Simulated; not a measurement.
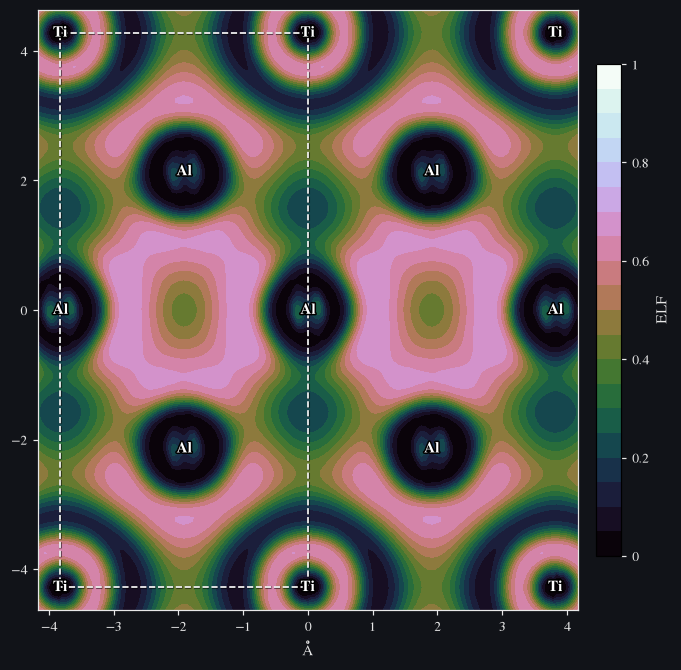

Figure. TiAl3. Electron localisation function on the (010) plane of the conventional cell.

Space group I4/mmm; a structure from a database of computed crystals, not necessarily the ambient phase.

Level of theory: Kohn-Sham DFT of a periodic cell, PBEsol, built-in PAW.

```xyz
8
Lattice="3.8222 0.0000 0.0000 0.0000 3.8222 0.0000 0.0000 0.0000 8.5613" Properties=species:S:1:pos:R:3 pbc="T T T"
Ti    0.0000    0.0000    0.0000
Ti    1.9111    1.9111    4.2807
Al    1.9111    0.0000    2.1403
Al    0.0000    1.9111    6.4210
Al    0.0000    1.9111    2.1403
Al    1.9111    0.0000    6.4210
Al    0.0000    0.0000    4.2807
Al    1.9111    1.9111    0.0000
```

Question: What does the map show?

Answer: The section cuts through Ti and Al sites. Ti–Al (2.87 Å): the ELF is about 0.40 at the midpoint. Al–Al (2.87 Å): the ELF peaks at about 0.60 between the atoms. The features right at Ti lie inside the PAW spheres, where the map follows smoothed inner orbitals and isn't to be read closely.

Time and hardware: the PBEsol single point behind this (4 atoms in its input) needed 3.9 s (wall time) on 2 threads of Arm Neoverse V1, with a peak memory of 0.4 GiB. The host was shared with other jobs. The program was a development build.
